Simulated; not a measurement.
# Geometry relaxation, with input and output: AlCl₄

The run: geometry relaxation of AlCl₄, multiplicity 2. Method and program: UKS r2SCAN-D4/def2-SVPD.

The geometry: r2SCAN-D4/def2-SVPD start. Figures and captions count atoms from 1; the log counts them from 0 in places.

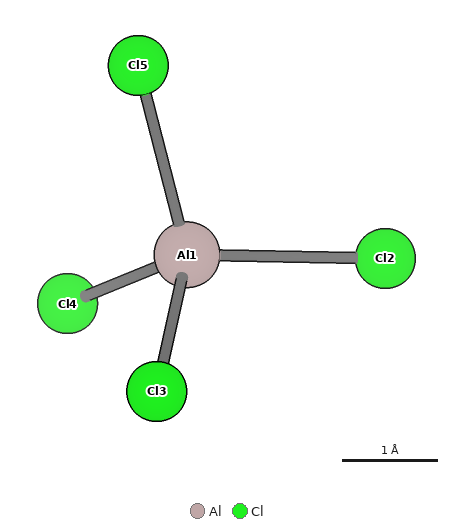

Fig. 1: The starting structure (ball-and-stick view, seen at a tilt; atoms are numbered from 1 in the order of the input). Sticks mark near contacts. Bond lengths as drawn: Al–Cl 2.17 Å.

**The input**
```yaml
crystal:
  periodic: [false, false, false]
  atoms:
    - {symbol: Al, position_ang: [-0.000013, 0.000016, 0.000041]}
    - {symbol: Cl, position_ang: [0.010794, -0.017942, 2.174524]}
    - {symbol: Cl, position_ang: [2.046563, 0.010695, -0.734930]}
    - {symbol: Cl, position_ang: [-1.032705, 1.779074, -0.705178]}
    - {symbol: Cl, position_ang: [-1.024648, -1.771843, -0.734457]}
basis:
  gaussian: {orbitals: def2-SVPD}
magnetization: {spin_polarized: true, initial_magnetization: 1}
hamiltonian: {xc: r2scan, dispersion: d4}
scf: {lower_state_search: "off"}
output: {orbitals: {seedname: orbitals}}
relax: {f_tol: 0.02, max_steps: 100}
```

Run as:
```bash
dft run in.yaml --threads 4 --pin off --events-out ev --progress --plain --max-ram 3916MiB
```

**The program's output**
```
Functional definition: r2SCAN
  name "r2SCAN"
  cite "Furness, Kaplan, Ning, Perdew & Sun, J. Phys. Chem. Lett. 11, 8208 (2020) doi:10.1021/acs.jpclett.0c02405"
  cite "Furness, Kaplan, Ning, Perdew & Sun, J. Phys. Chem. Lett. 11, 9248 (2020) doi:10.1021/acs.jpclett.0c03077"
  parent r2scan
  parameter k0 = 0.174
  parameter k1 = 0.065
  parameter a1 = 4.9479
  exchange = r2scan_x(k0 = k0, k1 = k1, a1 = a1)
  correlation = r2scan_c
these checks for a lower state are left out or cut short: stability, starts, cluster_reference, orbital_swaps, neighbouring_geometries, increment
1333 factors; their error is unknown
mean field evaluation 1: about -56671.0595 eV, gradient 1.2e1 eV
mean field evaluation 2: about -56668.5175 eV, gradient 2.2e1 eV
mean field evaluation 4: about -56670.9293 eV, gradient 9.8e0 eV
mean field evaluation 8: about -56671.8396 eV, gradient 2.0e0 eV
mean field evaluation 16: about -56671.8877 eV, gradient 7.2e-4 eV
mean field -56671.88768174 eV, -2082.6534587189 hartree, gradient 3.8e-6 eV, S^2 0.751964; 0 other end points of the search recorded, 0 dependent functions left out
the calculation of the forces begins
reference -56671.88772205 eV, -2082.6534602002 hartree; 41, 40 occupied and 91, 92 virtual orbitals, 1333 factors
relax step   1: F+E_penalty+E_count = -56671.93888514 eV  Δ(F+E_penalty+E_count) = +0.000e0 eV  max|allowed force component| = 2.202e-1 eV/Å  Δτ_max = 0.0000 Å  (66 SCF iters, accepted)
these checks for a lower state are left out or cut short: stability, starts, cluster_reference, orbital_swaps, neighbouring_geometries, increment
1333 factors; their error is unknown
mean field -56671.91118783 eV, -2082.6543225515 hartree, gradient 1.3e-6 eV, S^2 0.751944; 0 other end points of the search recorded, 0 dependent functions left out
the calculation of the forces begins
reference -56671.91122805 eV, -2082.6543240296 hartree; 41, 40 occupied and 91, 92 virtual orbitals, 1333 factors
relax step   2: F+E_penalty+E_count = -56671.96251862 eV  Δ(F+E_penalty+E_count) = -2.363e-2 eV  max|allowed force component| = 7.284e-2 eV/Å  Δτ_max = 0.0617 Å  (23 SCF iters, accepted)
these checks for a lower state are left out or cut short: stability, starts, cluster_reference, orbital_swaps, neighbouring_geometries, increment
1333 factors; their error is unknown
mean field evaluation 32: about -56671.9155 eV, gradient 2.5e-6 eV
mean field -56671.91549147 eV, -2082.6544807076 hartree, gradient 2.5e-6 eV, S^2 0.751933; 0 other end points of the search recorded, 0 dependent functions left out
the calculation of the forces begins
reference -56671.91553162 eV, -2082.6544821831 hartree; 41, 40 occupied and 91, 92 virtual orbitals, 1333 factors
relax step   3: F+E_penalty+E_count = -56671.96687121 eV  Δ(F+E_penalty+E_count) = -4.353e-3 eV  max|allowed force component| = 4.926e-3 eV/Å  Δτ_max = 0.0398 Å  (23 SCF iters, accepted)
these checks for a lower state are left out or cut short: stability, starts, cluster_reference, orbital_swaps, neighbouring_geometries, increment
1333 factors; their error is unknown
mean field -56671.91555150 eV, -2082.6544829136 hartree, gradient 2.6e-6 eV, S^2 0.751932; 0 other end points of the search recorded, 0 dependent functions left out
the calculation of the forces begins
reference -56671.91559165 eV, -2082.6544843889 hartree; 41, 40 occupied and 91, 92 virtual orbitals, 1333 factors
relax step   4: F+E_penalty+E_count = -56671.96692839 eV  Δ(F+E_penalty+E_count) = -5.718e-5 eV  max|allowed force component| = 2.426e-4 eV/Å  Δτ_max = 0.0054 Å  (23 SCF iters, accepted)
```

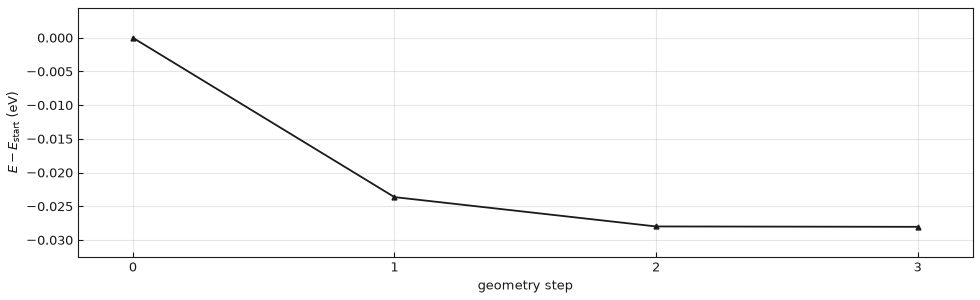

Fig. 2: Progress of the relaxation, step by step (the first geometry is step 0 here and step 1 in the log).

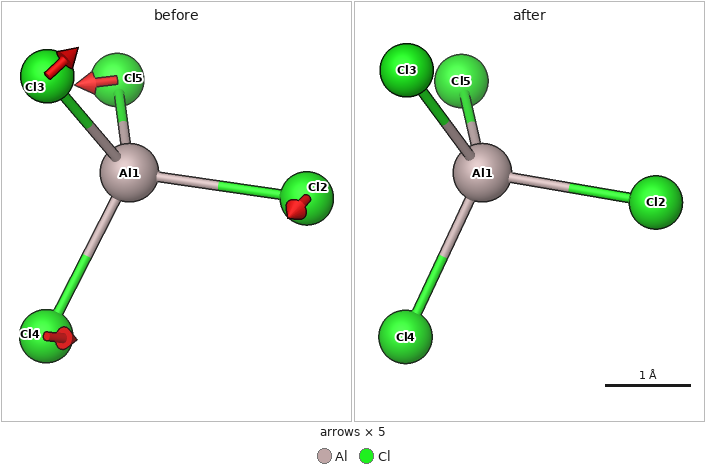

Fig. 3: Before (left) and after (right) the relaxation, at one scale (ball-and-stick view, seen at a tilt). The red arrows give the displacements, magnified 5 times. Over 3 geometry steps the energy falls by 0.028 eV. Largest force component: 0.22 eV/Å at the start, 0.00024 eV/Å at the end. The largest moves after the best rigid fit, 0.11 Å, are those of Cl2, Cl3, Cl4 and Cl5. Al stays in place. Among the contacts that change: Al1–Cl2 2.175 → 2.159 Å. Among the angles that change: Cl2–Al1–Cl5 109.5° → 115.1°, Cl2–Al1–Cl3 109.5° → 106.8°. (Atoms are counted from 1 in the order of the input.)

```
Total energy: -56671.96696853 eV, -2082.6563724547 hartree
Atom 0 at    -0.000002     0.000009     0.000011 Å, force     0.000004    -0.000020    -0.000037 eV/Å
Atom 1 at     0.063080     0.073474     2.156412 Å, force     0.000124     0.000228    -0.000175 eV/Å
Atom 2 at     2.047109    -0.080896    -0.679889 Å, force    -0.000151    -0.000218     0.000189 eV/Å
Atom 3 at    -1.111268     1.732900    -0.649326 Å, force    -0.000115    -0.000232     0.000189 eV/Å
Atom 4 at    -0.998928    -1.725487    -0.827207 Å, force     0.000138     0.000243    -0.000167 eV/Å
Dipole moment:     0.000000    -0.000005    -0.000007 e Å
Checks for a lower state left out: stability, starts, cluster_reference, orbital_swaps, neighbouring_geometries, increment
```

**Trajectory as extended XYZ (Å, eV, eV/Å), 4 frames, from step=1 to step=4**
```
5
Properties=species:S:1:pos:R:3:forces:R:3 step=1 energy=-56671.93889
Al    0.0000    0.0000    0.0000   -0.0001   0.0000   0.0000
Cl    0.0108   -0.0179    2.1745    0.0489   0.0889  -0.2202
Cl    2.0466    0.0107   -0.7349   -0.1902  -0.0884   0.1211
Cl   -1.0327    1.7791   -0.7052    0.0213  -0.2101   0.1191
Cl   -1.0246   -1.7718   -0.7345    0.1201   0.2096  -0.0200
5
Properties=species:S:1:pos:R:3:forces:R:3 step=2 energy=-56671.96252
Al    0.0000    0.0000    0.0000    0.0000   0.0000   0.0000
Cl    0.0409    0.0347    2.1629    0.0192   0.0346  -0.0728
Cl    2.0457   -0.0420   -0.7028   -0.0620  -0.0345   0.0429
Cl   -1.0773    1.7515   -0.6727    0.0021  -0.0713   0.0423
Cl   -1.0093   -1.7442   -0.7874    0.0407   0.0711  -0.0123
5
Properties=species:S:1:pos:R:3:forces:R:3 step=3 energy=-56671.96687
Al    0.0000    0.0000    0.0000    0.0000   0.0000   0.0000
Cl    0.0604    0.0688    2.1566    0.0025   0.0044   0.0006
Cl    2.0464   -0.0762   -0.6825    0.0014  -0.0044   0.0022
Cl   -1.1069    1.7346   -0.6519   -0.0045  -0.0010   0.0022
Cl   -0.9999   -1.7272   -0.8222    0.0006   0.0011  -0.0049
5
Properties=species:S:1:pos:R:3:forces:R:3 step=4 energy=-56671.96693
Al    0.0000    0.0000    0.0000    0.0000   0.0000   0.0000
Cl    0.0631    0.0735    2.1564    0.0001   0.0002  -0.0002
Cl    2.0471   -0.0809   -0.6799   -0.0002  -0.0002   0.0002
Cl   -1.1113    1.7329   -0.6493   -0.0001  -0.0002   0.0002
Cl   -0.9989   -1.7255   -0.8272    0.0001   0.0002  -0.0002
```

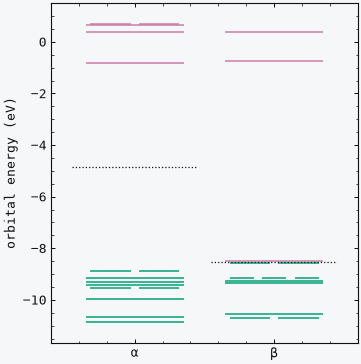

Fig. 4: Orbital energies near the frontier for α and β spins; the dotted line parts filled from empty levels, and levels within 0.02 eV of each other stand side by side. α: highest filled −8.88 eV, lowest empty −0.81 eV, 8.07 eV apart; β: highest filled −8.59 eV, lowest empty −8.48 eV, 0.11 eV apart.

**Results in brief**

| quantity | value |
| --- | --- |
| outcome | converged |
| total energy | −56671.9670 eV |
| mean-field energy | −56671.9156 eV |
| dispersion energy | −0.0514 eV |
| ⟨S²⟩ | 0.752 |
| HOMO (either spin) | −8.59 eV |
| LUMO (either spin) | −8.48 eV |
| largest force (length of the vector) at the end | under 0.001 eV/Å |
| dipole moment | 0.00 D |
| hardware | 4 threads of Arm Neoverse N1, 23 GiB of memory available, shared host |
| wall time | 48 s (CPU time 3.1 min) |
| peak memory | 0.46 GiB |
